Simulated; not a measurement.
# Band-structure calculation, with input and output: BaGePt

System: BaGePt (P2₁3, 12 atoms in the cell).
Method: DFT PBEsol, scalar-relativistic, plane waves, PAW, no spin polarisation.

The structure derives from an entry of the Crystallography Open Database. Figures and captions count atoms from 1; the log counts them from 0 in places.

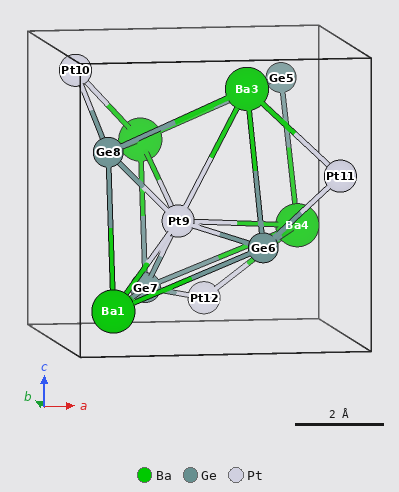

**Figure 1.** The structure as given in the input (ball-and-stick view of the cell of the calculation, seen slightly off an axis; atoms are numbered from 1 in the order of the input). An atom can appear more than once, as a periodic image.

The input
```yaml
crystal:
  lattice:
    - [6.7330387318, 0.0, 0.0]
    - [0.0, 6.7330387318, 0.0]
    - [0.0, 0.0, 6.7330387318]
  atoms:
    - { symbol: Ba, position: [0.1383597045, 0.1383597045, 0.1383597045] }
    - { symbol: Ba, position: [0.3616402955, 0.8616402955, 0.6383597045] }
    - { symbol: Ba, position: [0.6383597045, 0.3616402955, 0.8616402955] }
    - { symbol: Ba, position: [0.8616402955, 0.6383597045, 0.3616402955] }
    - { symbol: Ge, position: [0.8424458705, 0.8424458705, 0.8424458705] }
    - { symbol: Ge, position: [0.6575541295, 0.1575541295, 0.3424458705] }
    - { symbol: Ge, position: [0.3424458705, 0.6575541295, 0.1575541295] }
    - { symbol: Ge, position: [0.1575541295, 0.3424458705, 0.6575541295] }
    - { symbol: Pt, position: [0.4105130678, 0.4105130678, 0.4105130678] }
    - { symbol: Pt, position: [0.0894869322, 0.5894869322, 0.9105130678] }
    - { symbol: Pt, position: [0.9105130678, 0.0894869322, 0.5894869322] }
    - { symbol: Pt, position: [0.5894869322, 0.9105130678, 0.0894869322] }
basis:
  ecutwfc: 420
kpoints:
  mp_grid: { grid: [6, 6, 6] }
  band_path:
    path:
      - [[0.0, 0.0, 0.0], [0.0, 0.5, 0.0], [0.5, 0.5, 0.0], [0.0, 0.0, 0.0], [0.5, 0.5, 0.5], [0.0, 0.5, 0.0]]
      - [[0.5, 0.5, 0.5], [0.5, 0.5, 0.0], [0.5, 0.0, 0.0]]
    npoints: 10
hamiltonian:
  xc: pbesol
scf:
  occupations: { method: gaussian, width: 0.1 }
  n_extra_bands: 30
output:
  forces: true
  stress: true
  eigenvalues: true
  populations: true
  dos: { projected: true, de: 0.02, nscf_kmesh: { grid: [9, 9, 9] } }
  bader: false
  write_density: true
  write_potential: true
  elf: true
  volumetric_format: npy
```

Hardware: 4 threads of Arm Neoverse N1, 98 GiB of memory available, shared host.

Run as:
```bash
dft run input.yaml --threads 4 --pin off --max-ram 10240MiB --backend cpu --events-out ev --progress --plain --runs-dir out
```

Log
```
scf.n_extra_bands = 30 over 84 filled bands (N_el = 168.0): the run solves 114 bands
Engine: dft, aarch64-unknown-linux-gnu
Pseudopotentials: kind: paw
Pseudopotential: Ba, paw, valence charge 10, recommended cutoff 420 eV (normal), Ba.paw
Pseudopotential: Ge, paw, valence charge 14, recommended cutoff 420 eV (normal), Ge.paw
Pseudopotential: Pt, paw, valence charge 18, recommended cutoff 420 eV (normal), Pt.paw
Functional definition: PBEsol
  exchange = pbesol_x
  correlation = pbesol_c
Crystal: 12 atoms, lattice volume = 305.234 Å³
Basis set: ecut = 420 eV, 6031 PW (Γ), exchange–correlation on 96×96×96 points (8 copies of the dense FFT grid, shifted against one another)
Bands: 114, of which v1, the nominal top of the filled ones, is band 84 counted from 1 (83 counted from 0)
Symmetry: 12 space group operations
Space group: P213 (ITA 198), of the structure as read, at distance tolerance 6.7e-5 Å
k-points: 24 of 216 (time reversal used)
Non-local potential: Ba, projectors of the file, l = 0: 3, l = 1: 2, l = 2: 2, l = 3: 2
Non-local potential: Ge, projectors of the file, l = 0: 2, l = 1: 2, l = 2: 3, l = 3: 1
Non-local potential: Pt, projectors of the file, l = 0: 3, l = 1: 2, l = 2: 2, l = 3: 1
PAW form: soft (Blöchl's): semilocal exchange-correlation on the pseudo side does not see the compensation charge
PAW frozen core: Ba, regenerated for the run's functional, and the local potential with it (the file was generated under x = pbe(κ = 0.804, μ = 0.2195149727645171), c = pbe(β = 0.06672455060314922))
PAW frozen core: Ge, regenerated for the run's functional, and the local potential with it (the file was generated under x = pbe(κ = 0.804, μ = 0.2195149727645171), c = pbe(β = 0.06672455060314922))
PAW frozen core: Pt, regenerated for the run's functional, and the local potential with it (the file was generated under x = pbe(κ = 0.804, μ = 0.2195149727645171), c = pbe(β = 0.06672455060314922))
PAW one-centre angular grid: Ba, 194 points (default); XC on 64 Gauss nodes
PAW one-centre angular grid: Ge, 590 points (default); XC on 64 Gauss nodes
PAW one-centre angular grid: Pt, 590 points (default); XC on 64 Gauss nodes
Initial density: superposition of atomic densities (neutral atoms: chi_scale 0, normalization atom), corrected by the library's trained network
Initial wavefunctions: pseudopotential atomic-orbital guess
Functional: x = pbesol(κ = 0.804, μ = 0.12345679012345678), c = pbesol(β = 0.046)
SCF iter   1: F=—  HF=-90010.702792 eV  |F-HF|=—  |Δ(HF+E_count)|=         —  Δρ=3.11e-3  dr2=2.69e-2  ethr=1.77e-3  ⟨swp⟩=6.5  Hψ=11560  notcnv=0  defer=249
preconditioner: auto → Kerker (q_TF=auto, 2.470 Å⁻¹)  [metal: Δε(μ)=0.020 eV  Ē_g=15.729 eV  σ=0.100 eV  W_gap=0.11  n_scr=80 (ndim 8)  ℏωp=24.0 eV  f_vac=0.000  D(μ)=2.88/eV (n_scr^D=6)]
SCF iter   2: F=—  HF=-90010.695100 eV  |F-HF|=—  |Δ(HF+E_count)|=   7.69e-3  Δρ=1.65e-3  dr2=8.75e-3  ethr=1.60e-5  ⟨swp⟩=3.0  Hψ=5159  notcnv=0  defer=262
SCF iter   3: F=—  HF=-90010.694649 eV  |F-HF|=—  |Δ(HF+E_count)|=   4.51e-4  Δρ=7.58e-4  dr2=2.22e-3  ethr=5.21e-6  ⟨swp⟩=2.0  Hψ=4005  notcnv=0  defer=262
SCF iter   4: F=—  HF=-90010.694375 eV  |F-HF|=—  |Δ(HF+E_count)|=   2.74e-4  Δρ=3.09e-4  dr2=3.89e-4  ethr=1.32e-6  ⟨swp⟩=2.0  Hψ=3948  notcnv=0  defer=262
SCF iter   5: F=—  HF=-90010.694393 eV  |F-HF|=—  |Δ(HF+E_count)|=   1.80e-5  Δρ=1.72e-4  dr2=1.44e-4  ethr=2.32e-7  ⟨swp⟩=2.2  Hψ=4046  notcnv=0  defer=262
SCF iter   6: F=—  HF=-90010.694396 eV  |F-HF|=—  |Δ(HF+E_count)|=   2.76e-6  Δρ=4.34e-5  dr2=9.70e-6  ethr=8.56e-8  ⟨swp⟩=2.5  Hψ=3639  notcnv=0  defer=262
SCF iter   7: F=—  HF=-90010.694207 eV  |F-HF|=—  |Δ(HF+E_count)|=   1.88e-4  Δρ=1.39e-5  dr2=1.58e-6  ethr=5.78e-9  ⟨swp⟩=2.0  Hψ=3843  notcnv=0  defer=262
SCF iter   8: F=-90010.694207 eV  HF=-90010.694207 eV  |F-HF|=6.48e-8  |Δ(HF+E_count)|=   1.90e-7  Δρ=3.27e-6  dr2=8.94e-8  ethr=5.95e-11  ⟨swp⟩=19.6  Hψ=25071  notcnv=0
SCF 1 converged in 8 iterations: F = -90010.694207 eV  dr2 = 8.94e-8
  greatest PAW one-centre occupation: 1.000 electrons in one spin orbital (limit 2), on the Pt atom at site 11 (counted from 0), in its partial waves of l = 0
NSCF: frozen V_eff on 72 k-points
NSCF: frozen V_eff on 45 k-points
SCF converged after 8 iterations
Free energy (F): -90010.694207 eV
Harris-Foulkes:  -90010.694207 eV  (|F-HF|=6.48e-8)
Internal energy: -90010.679851 eV  (E = F + TS)
E sigma→0 (E₀):  -90010.687029 eV
Entropy (-TS):   -0.014356 eV (-1.196 meV/atom)
Fermi energy:    11.994716 eV
--- Per-component energies (eV) ---
  E_band       = -1768.719636
  E_kinetic    = 3685.197552
  E_local      = -22311.380009  (includes V_loc(G=0)·N_el)
  E_nonlocal   = 2725.004029
  E_hartree    = 9362.091707
  E_xc         = -2015.119138
  E_vxc        = -2019.524109  (∫ρ·V_xc dr)
  E_paw        = -65746.765536  (= ΣΔE_a)
  E_vpaw       = -2572.234421  (= ΣTr[D̂ρ^β])
  E_aug_tail   = 0.001906  (compensation charges beyond the density's cutoff)
  E_ewald      = -15715.135763
  E_core_change = 5.425402  (= ΣΔE_core)
  E_smearing   = -0.014356  (= −TS)
  E_closure    = -0.000000  (closes the sum)
  Σ components = -90010.694207   (vs F -90010.694207, Δ=0.00e0)
--- Forces (eV/Å), atoms counted from 1 ---
  atom   1  Ba    -0.00244808    -0.00244808    -0.00244808
  atom   2  Ba     0.00244808     0.00244808    -0.00244808
  atom   3  Ba    -0.00244808     0.00244808     0.00244808
  atom   4  Ba     0.00244808    -0.00244808     0.00244808
  atom   5  Ge    -0.00356965    -0.00356965    -0.00356965
  atom   6  Ge     0.00356965     0.00356965    -0.00356965
  atom   7  Ge    -0.00356965     0.00356965     0.00356965
  atom   8  Ge     0.00356965    -0.00356965     0.00356965
  atom   9  Pt     0.00021725     0.00021725     0.00021725
  atom  10  Pt    -0.00021725    -0.00021725     0.00021725
  atom  11  Pt     0.00021725    -0.00021725    -0.00021725
  atom  12  Pt    -0.00021725     0.00021725    -0.00021725
  max |Σ_I F_I| component: 5.90e-17 eV/Å
--- Stress (GPa, compression-positive) ---
        0.018575      -0.000000       0.000000
       -0.000000       0.018575      -0.000000
        0.000000       0.000000       0.018575
  P = ⅓ Tr σ = 0.0186 GPa (0.186 kbar)
--- Band table (eV; the first three rows and the last of 24) ---
  k-point 0: bands = ["-86.3821", "-86.3821", "-86.3821", "-86.3821", "-40.6742", "-40.6742", "-40.6742", "-40.6730", "-40.6730", "-40.6728", "-40.6728", "-40.6728", "-40.4037", "-40.4037", "-40.4037", "-40.4031", "-15.7299", "-15.6497", "-15.6497", "-15.6497", "-12.1444", "-12.1418", "-12.1418", "-12.1418", "-12.1078", "-12.1078", "-12.1078", "-12.1066", "-12.1066", "-12.1055", "-12.1055", "-12.1055", "-12.0761", "-12.0761", "-12.0761", "-12.0724", "-12.0724", "-12.0689", "-12.0689", "-12.0689", "-1.2475", "-1.2475", "-1.2475", "-1.1775", "-1.1775", "-1.1775", "-0.9229", "-0.9229", "-0.7889", "-0.7889", "-0.7889", "-0.7572", "2.0758", "3.3731", "3.3731", "3.3731", "7.0726", "7.0726", "7.0726", "7.6948", "7.6948", "7.6948", "8.1887", "8.1887", "8.6828", "8.6828", "8.6828", "8.9208", "8.9208", "8.9208", "8.9266", "8.9266", "8.9393", "9.1893", "9.1893", "9.1893", "9.9452", "9.9452", "9.9452", "10.9272", "11.0452", "11.0452", "11.0452", "11.7462", "11.7462", "13.0094", "13.0094", "13.0094", "13.5081", "13.5081", "13.5081", "14.1872", "15.0555", "15.0555", "15.0555", "15.9929", "16.2611", "16.2611", "16.4288", "16.4288", "16.4288", "16.9937", "17.3010", "17.3010", "17.3010", "17.7654", "17.7654", "17.7861", "17.7861", "17.7861", "18.0867", "18.0867", "18.0867", "18.7801"]
  k-point 1: bands = ["-86.3821", "-86.3821", "-86.3821", "-86.3821", "-40.6744", "-40.6743", "-40.6740", "-40.6730", "-40.6730", "-40.6729", "-40.6729", "-40.6728", "-40.4038", "-40.4037", "-40.4036", "-40.4031", "-15.7257", "-15.6622", "-15.6485", "-15.6425", "-12.1443", "-12.1422", "-12.1417", "-12.1414", "-12.1079", "-12.1078", "-12.1075", "-12.1068", "-12.1066", "-12.1060", "-12.1054", "-12.1051", "-12.0770", "-12.0764", "-12.0748", "-12.0723", "-12.0720", "-12.0692", "-12.0692", "-12.0689", "-1.3023", "-1.2659", "-1.2540", "-1.1850", "-1.1756", "-1.0826", "-0.9353", "-0.9037", "-0.8144", "-0.7942", "-0.7890", "-0.7731", "2.1851", "3.2192", "3.3865", "3.4736", "6.9309", "7.0988", "7.2333", "7.6050", "7.6927", "7.7365", "8.1118", "8.1938", "8.5476", "8.6172", "8.7606", "8.8648", "8.9330", "8.9407", "8.9659", "8.9748", "9.0665", "9.1932", "9.2040", "9.2150", "9.6058", "9.8772", "10.3361", "10.7520", "11.0192", "11.1231", "11.2331", "11.5735", "11.7789", "12.9020", "12.9656", "13.1764", "13.4188", "13.4397", "13.5966", "14.2743", "14.9197", "15.0781", "15.2396", "15.8967", "16.0396", "16.2443", "16.2955", "16.5903", "16.5979", "16.8599", "17.1213", "17.2707", "17.3482", "17.3956", "17.5390", "17.7754", "17.9944", "17.9980", "18.0189", "18.2922", "18.3849", "18.5961"]
  k-point 2: bands = ["-86.3821", "-86.3821", "-86.3821", "-86.3821", "-40.6745", "-40.6744", "-40.6737", "-40.6731", "-40.6730", "-40.6729", "-40.6729", "-40.6728", "-40.4038", "-40.4038", "-40.4035", "-40.4032", "-15.7139", "-15.6788", "-15.6454", "-15.6404", "-12.1439", "-12.1427", "-12.1415", "-12.1413", "-12.1079", "-12.1077", "-12.1073", "-12.1072", "-12.1066", "-12.1065", "-12.1052", "-12.1050", "-12.0774", "-12.0770", "-12.0733", "-12.0719", "-12.0711", "-12.0699", "-12.0698", "-12.0694", "-1.3310", "-1.3049", "-1.2838", "-1.2108", "-1.1073", "-0.9886", "-0.9868", "-0.8670", "-0.8355", "-0.8134", "-0.8042", "-0.7982", "2.4516", "3.0167", "3.4251", "3.5057", "6.9020", "7.0975", "7.3198", "7.4612", "7.7521", "7.8311", "7.9457", "8.1466", "8.4657", "8.5783", "8.7628", "8.7673", "8.9409", "8.9657", "9.0238", "9.0605", "9.1980", "9.2216", "9.2493", "9.2697", "9.3940", "9.7544", "10.5367", "10.7410", "10.9038", "11.1497", "11.3052", "11.4089", "12.0004", "12.8974", "12.9299", "13.2274", "13.3013", "13.3334", "13.8557", "14.5542", "14.8011", "15.0611", "15.0932", "15.4367", "15.7833", "16.1678", "16.5023", "16.5880", "16.6727", "16.8628", "16.8897", "17.0122", "17.3094", "17.4450", "17.6982", "17.7091", "17.7853", "17.8666", "18.2294", "18.3120", "18.3458", "18.5940"]
  k-point 23: bands = ["-86.3821", "-86.3821", "-86.3821", "-86.3821", "-40.6740", "-40.6740", "-40.6740", "-40.6740", "-40.6728", "-40.6728", "-40.6728", "-40.6728", "-40.4036", "-40.4036", "-40.4036", "-40.4036", "-15.6694", "-15.6694", "-15.6694", "-15.6694", "-12.1422", "-12.1422", "-12.1422", "-12.1422", "-12.1082", "-12.1082", "-12.1082", "-12.1082", "-12.1053", "-12.1053", "-12.1053", "-12.1053", "-12.0749", "-12.0749", "-12.0749", "-12.0749", "-12.0701", "-12.0701", "-12.0701", "-12.0701", "-1.4019", "-1.4019", "-1.4019", "-1.4019", "-0.9201", "-0.9201", "-0.9201", "-0.9201", "-0.7946", "-0.7946", "-0.7946", "-0.7946", "3.2167", "3.2167", "3.2167", "3.2167", "7.6129", "7.6129", "7.6129", "7.6129", "7.6867", "7.6867", "7.6867", "7.6867", "8.4815", "8.4815", "8.4815", "8.4815", "8.8587", "8.8587", "8.8587", "8.8587", "9.1247", "9.1247", "9.1247", "9.1247", "9.4634", "9.4634", "9.4634", "9.4634", "12.4430", "12.4430", "12.4430", "12.4430", "12.4524", "12.4524", "12.4524", "12.4524", "13.7131", "13.7131", "13.7131", "13.7131", "14.9884", "14.9884", "14.9884", "14.9884", "15.6871", "15.6871", "15.6871", "15.6871", "16.4845", "16.4845", "16.4845", "16.4845", "17.5626", "17.5626", "17.5626", "17.5626", "18.2222", "18.2222", "18.2222", "18.2222", "19.1393", "19.1393"]
--- Löwdin populations: 12 sites ---
  site symbol       q [e]
     0     Ba      8.4470
     1     Ba      8.4470
     2     Ba      8.4470
     3     Ba      8.4470
     4     Ge     14.9434
     5     Ge     14.9434
     6     Ge     14.9434
     7     Ge     14.9434
     8     Pt     18.0958
     9     Pt     18.0958
    10     Pt     18.0958
    11     Pt     18.0958
  spilling = 0.012235 (of n_electrons = 168.000000)
```

File populations.tsv
```
# site	symbol	l	j	q
# orbitals = lowdin
# n_electrons = 168.000000
# spilling = 0.012235
0	Ba	0_5S	-	1.952986
0	Ba	0_6S	-	0.534791
0	Ba	1_5P	-	5.959220
1	Ba	0_5S	-	1.952986
1	Ba	0_6S	-	0.534791
1	Ba	1_5P	-	5.959220
2	Ba	0_5S	-	1.952986
2	Ba	0_6S	-	0.534791
2	Ba	1_5P	-	5.959220
3	Ba	0_5S	-	1.952986
3	Ba	0_6S	-	0.534791
3	Ba	1_5P	-	5.959220
4	Ge	0_4S	-	1.620202
4	Ge	1_4P	-	3.325000
4	Ge	2_3D	-	9.998183
5	Ge	0_4S	-	1.620202
5	Ge	1_4P	-	3.325000
5	Ge	2_3D	-	9.998183
6	Ge	0_4S	-	1.620202
6	Ge	1_4P	-	3.325000
6	Ge	2_3D	-	9.998183
7	Ge	0_4S	-	1.620202
7	Ge	1_4P	-	3.325000
7	Ge	2_3D	-	9.998183
8	Pt	0_5S	-	1.963985
8	Pt	0_6S	-	0.971722
8	Pt	1_5P	-	5.988237
8	Pt	2_5D	-	9.171809
9	Pt	0_5S	-	1.963985
9	Pt	0_6S	-	0.971722
9	Pt	1_5P	-	5.988237
9	Pt	2_5D	-	9.171809
10	Pt	0_5S	-	1.963985
10	Pt	0_6S	-	0.971722
10	Pt	1_5P	-	5.988237
10	Pt	2_5D	-	9.171809
11	Pt	0_5S	-	1.963985
11	Pt	0_6S	-	0.971722
11	Pt	1_5P	-	5.988237
11	Pt	2_5D	-	9.171809
```

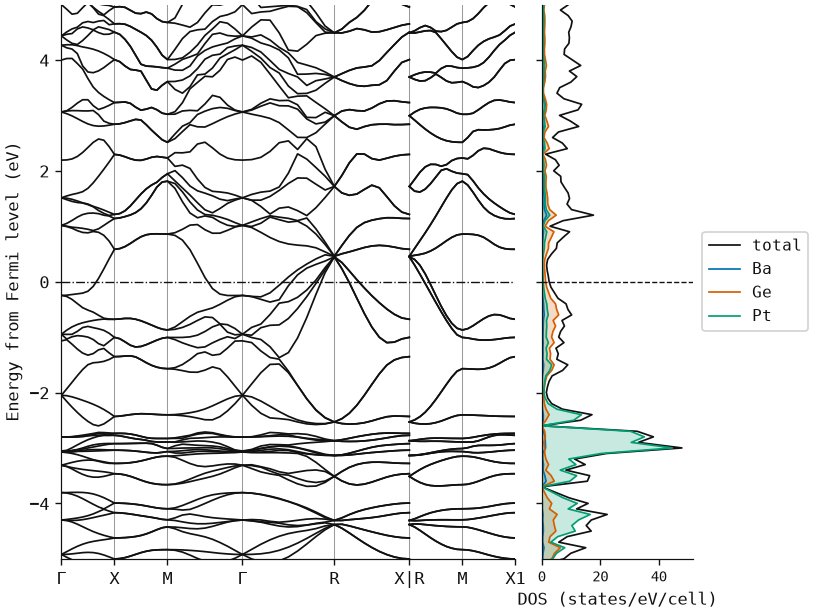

**Figure 2.** Band structure along Γ–X–M–Γ–R–X|R–M–X1 and density of states (projected on Löwdin-orthogonalised atomic shells), with energies from the Fermi level. Bands cross the Fermi level: a metal at this level of theory.

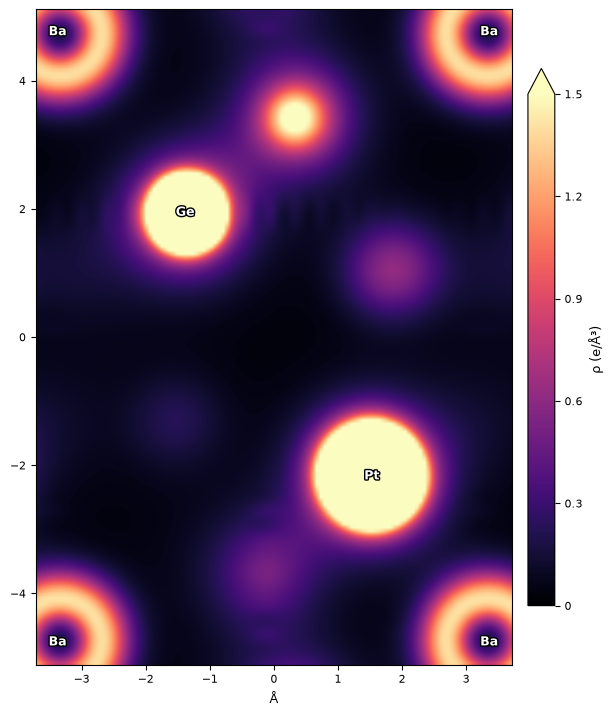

**Figure 3.** Valence charge density (pseudo) on the (101) plane of the conventional cell. Ba–Pt (3.17 Å): the density is about 0.19 e/Å³ at the midpoint. Ba–Ge (3.45 Å): ρ at the midpoint is about 0.1 e/Å³. Away from the nuclei the density in this plane falls to 0.04 e/Å³ at its lowest. The fields are those of the smooth PAW valence density.

Results in brief

- outcome: converged
- space group (tolerance 0.01 Å): P2₁3 (198)
- electrons treated: 168
- free energy: −90010.6942 eV
- Fermi energy: 11.995 eV
- gap on the k-point mesh: none (metallic)
- pressure: 0.02 GPa
- largest force (length of the vector): 0.006 eV/Å
- wall time: 4.6 min (CPU time 18 min)
- peak memory: 2.1 GiB

Notes

Spin–orbit coupling is left out, which matters for Pt.
